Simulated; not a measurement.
**CH8N3OTa: trial inputs and their diagnosis**

Aim: try 3 inputs for CH8N3OTa as typed, read how each ends, and find what has to change.

Program: an electronic-structure code, Gaussian basis. Level of theory: the settings change from run to run. These are calculated values, not measurements.

### 1 The molecule

An earlier PBE0-D4 in a triple-zeta def2 set relaxation fixed the geometry. Ta takes a core potential in def2 sets; no spin-orbit term is included.

SMILES `C[O][Ta](=[NH])([NH2])[NH2]`, 14 atoms, charge 0, spin multiplicity 1.

Atoms are counted from 1 here; the program's logs count them from 0.

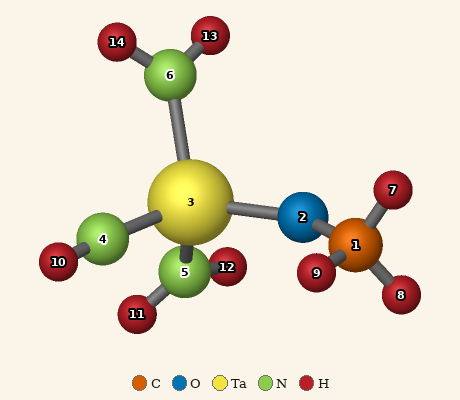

The geometry (carbon orange, oxygen blue, tantalum yellow, nitrogen green, hydrogen red); atoms are numbered from 1 in the order of the file.

### 2 Attempt 1

Contents of in.yaml:

```yaml
crystal:
  periodic: [false, false, false]
  atoms:
    - {symbol: C, position_ang: [-0.458099, -0.455780, 2.563367]}
    - {symbol: O, position_ang: [-0.543582, -0.578837, 1.092108]}
    - {symbol: Ta, position_ang: [-0.109091, 0.090031, -0.619515]}
    - {symbol: N, position_ang: [1.110913, 1.635656, -0.381786]}
    - {symbol: N, position_ang: [-1.660996, 0.766515, -1.672591]}
    - {symbol: N, position_ang: [1.433380, -1.118927, -1.549729]}
    - {symbol: H, position_ang: [-0.032768, -1.249735, 2.854114]}
    - {symbol: H, position_ang: [-1.675200, -0.303809, 2.732664]}
    - {symbol: H, position_ang: [0.189997, 0.415310, 2.789385]}
    - {symbol: H, position_ang: [1.906185, 2.500791, -0.228720]}
    - {symbol: H, position_ang: [-1.661796, 1.533501, -2.294622]}
    - {symbol: H, position_ang: [-2.158726, 0.201400, -1.933371]}
    - {symbol: H, position_ang: [0.766830, -2.221339, -1.616928]}
    - {symbol: H, position_ang: [2.160327, -1.048895, -1.876312]}
basis:
  gaussian: {orbitals: def2-mTZVPP}
hamiltonian: {xc: {name: PBEsol}}
accuracy: high
relax: {f_tol: 0.001, max_steps: 1}
output: {forces: true}
```

Started as:

```console
$ dft run in.yaml --threads 4 --pin off --events-out ev --progress --plain --max-ram 11315MiB
```

The log of the run:

```text
Functional definition: PBEsol
  name "PBEsol"
  cite "Perdew et al., Phys. Rev. Lett. 100, 136406 (2008) doi:10.1103/PhysRevLett.100.136406"
  cite "Perdew, Burke & Ernzerhof, Phys. Rev. Lett. 77, 3865 (1996) doi:10.1103/PhysRevLett.77.3865"
  parent pbesol
  exchange = pbesol_x
  correlation = pbesol_c
4325 factors; integrals over basis functions are off by at most 1.0e-7 eV
mean field evaluation 1: about -9154.5947 eV, gradient 1.5e2 eV
mean field evaluation 2: about -8845.3754 eV, gradient 3.5e2 eV
mean field evaluation 4: about -9156.3479 eV, gradient 1.3e2 eV
mean field evaluation 8: about -9195.5492 eV, gradient 1.2e1 eV
mean field evaluation 16: about -9195.8756 eV, gradient 4.6e-3 eV
mean field -9195.87559589 eV, -337.9421949605 hartree, gradient 5.5e-8 eV, S^2 0.000000; 0 other end points of the search recorded, 0 dependent functions left out
the calculation of the forces begins
reference -9195.87560042 eV, -337.9421951270 hartree; 28, 28 occupied and 163, 163 virtual orbitals, 4325 factors
relax step   1: F+E_penalty+E_count = -9195.87559589 eV  Δ(F+E_penalty+E_count) = +0.000e0 eV  max|allowed force component| = 2.429e1 eV/Å  Δτ_max = 0.0000 Å  (40 SCF iters, accepted)
Error: geometry relaxation did not converge after 1 steps: max|allowed force component| = 2.43e1 eV/Å (threshold 1.0e-3). Raise `relax.max_steps` over both its present limit and 1, loosen `relax.f_tol`, or start from a geometry closer to equilibrium. Where this run's directory can be resumed (`checkpoint.write`), a resume goes on for up to `relax.max_steps` more
```

Run time: 10 s. Hardware: 4 threads of Intel Xeon 6975P-C, shared host; peak memory 1.1 GiB.

**Diagnosis.** It stopped unconverged. The relaxation is allowed too few steps for its threshold. The start was also shaken off the relaxed geometry, so there is far to go. Cure: raise relax.max_steps.

### 3 Attempt 2

Contents of in.yaml:

```yaml
crystal:
  periodic: [false, false, false]
  atoms:
    - {symbol: C, position_ang: [-0.498063, -0.444625, 2.464590]}
    - {symbol: O, position_ang: [-0.446413, -0.507795, 1.074402]}
    - {symbol: Ta, position_ang: [0.171564, 0.176253, -0.587820]}
    - {symbol: N, position_ang: [1.211274, 1.606660, -0.465630]}
    - {symbol: N, position_ang: [-1.406325, 0.735283, -1.674516]}
    - {symbol: N, position_ang: [1.269489, -1.226640, -1.487586]}
    - {symbol: H, position_ang: [-0.098234, -1.367409, 2.898016]}
    - {symbol: H, position_ang: [-1.534954, -0.328699, 2.797236]}
    - {symbol: H, position_ang: [0.085669, 0.399698, 2.845367]}
    - {symbol: H, position_ang: [1.785281, 2.408493, -0.269797]}
    - {symbol: H, position_ang: [-1.513476, 1.632129, -2.120490]}
    - {symbol: H, position_ang: [-2.190557, 0.141076, -1.901481]}
    - {symbol: H, position_ang: [0.957576, -2.167139, -1.681996]}
    - {symbol: H, position_ang: [2.194370, -1.086484, -1.861295]}
basis:
  gaussian: {orbitals: def2-TZVPP, fitting: {mean_field: def2-universal-jkfit}, final_grid: {core_spheres: 5, valence_spheres: 4, degree: 11}}
magnetization: {spin_polarized: true, initial_magnetization: 0}
hamiltonian: {xc: {name: HF}}
correlation: {method: mp2, frozen_orbitals: {C: 9}}
output: {forces: true}
```

Launched as before.

The log of the run:

```text
Functional definition: HF
  name "HF"
  cite "Fock, Z. Phys. 61, 126 (1930) doi:10.1007/BF01340294"
  parent pbe
  exchange = exact_x
  correlation = 0
Error: "frozen_orbitals" has no count for O
```

Run time: 0.05 s. Hardware: 4 threads of Intel Xeon 6975P-C, shared host.

Diagnosis: Refused before any calculation. Frozen orbitals are typed for one element alone, and the program wants a count for each. Fix: leave frozen_orbitals out, or give every element a count that its core really has.

### 4 Attempt 3

Contents of in.yaml:

```yaml
crystal:
  periodic: [false, false, false]
  atoms:
    - {symbol: C, position_ang: [-0.498063, -0.444625, 2.464590]}
    - {symbol: O, position_ang: [-0.446413, -0.507795, 1.074402]}
    - {symbol: Ta, position_ang: [0.171564, 0.176253, -0.587820]}
    - {symbol: N, position_ang: [1.211274, 1.606660, -0.465630]}
    - {symbol: N, position_ang: [-1.406325, 0.735283, -1.674516]}
    - {symbol: N, position_ang: [1.269489, -1.226640, -1.487586]}
    - {symbol: H, position_ang: [-0.098234, -1.367409, 2.898016]}
    - {symbol: H, position_ang: [-1.534954, -0.328699, 2.797236]}
    - {symbol: H, position_ang: [0.085669, 0.399698, 2.845367]}
    - {symbol: H, position_ang: [1.785281, 2.408493, -0.269797]}
    - {symbol: H, position_ang: [-1.513476, 1.632129, -2.120490]}
    - {symbol: H, position_ang: [-2.190557, 0.141076, -1.901481]}
    - {symbol: H, position_ang: [0.957576, -2.167139, -1.681996]}
    - {symbol: H, position_ang: [2.194370, -1.086484, -1.861295]}
basis:
  gaussian: {orbitals: def2-mTZVPP, point_charges: [{charge: 0.50, position_ang: [6.148, -0.768, 0.344]}]}
magnetization: {spin_polarized: true, initial_magnetization: 2}
hamiltonian: {xc: {name: CCSD(T)}, dispersion: rvv10}
accuracy: high
```

The command is unchanged.

The log of the run:

```text
Error: YAML parse error: error: line 21 column 19: hamiltonian.xc: no functional is named "CCSD(T)"; the names, which are not case-sensitive, are SVWN5, SPW92, PBE, PBE0, PBEsol, revPBE, revPBE0, RPBE, rPW86-PBE, HSE06, wPBEh, LC-wPBE, HISS, HF, BLYP, B3LYP, B3LYP5, BHLYP, CAM-B3LYP, r2SCAN, r2SCANh, r2SCAN0, r2SCAN50, B97, wB97, wB97X, wB97X-V, B97M-V, wB97M-V, B2PLYP, B2GP-PLYP, PBE0-DH, PBE-QIDH
  --> <input>:21:19
   |
19 |   gaussian: {orbitals: def2-mTZVPP, point_charges: [{charge: 0.50, position_ang: [6…
20 | magnetization: {spin_polarized: true, initial_magnetization: 2}
21 | hamiltonian: {xc: {name: CCSD(T)}, dispersion: rvv10}
   |                   ^ hamiltonian.xc: no functional is named "CCSD(T)"; the names, which are not case-sensitive, are SVWN5, SPW92, PBE, PBE0, PBEsol, revPBE, revPBE0, RPBE, rPW86-PBE, HSE06, wPBEh, LC-wPBE, HISS, HF, BLYP, B3LYP, B3LYP5, BHLYP, CAM-B3LYP, r2SCAN, r2SCANh, r2SCAN0, r2SCAN50, B97, wB97, wB97X, wB97X-V, B97M-V, wB97M-V, B2PLYP, B2GP-PLYP, PBE0-DH, PBE-QIDH
22 | accuracy: high
   |
```

Wall time 0.05 s (4 threads of Intel Xeon 6975P-C, shared host).

What is wrong: The program refused the input. The method's name isn't one that the program takes here. It also asks for charge 0 and multiplicity 3, another species or state than the molecule above. To mend it, set xc to hf, put the coupled-cluster method under correlation, and drop any dispersion key, and remove the point charge, and set charge and spin to those of the species named.

### 5 How the tries ended

| attempt | level | ended | cause | time |
| --- | --- | --- | --- | --- |
| 1 | PBEsol/def2-mTZVPP | not converged | the relaxation is allowed too few steps for its threshold | 10 s |
| 2 | MP2/def2-TZVPP | refused | frozen orbitals are typed for one element alone, and the program wants a count for each | 0.05 s |
| 3 | CCSD(T)/def2-mTZVPP | refused | the method's name isn't one that the program takes here | 0.05 s |

1 not converged, 2 refused. A refusal costs next to no computing time.
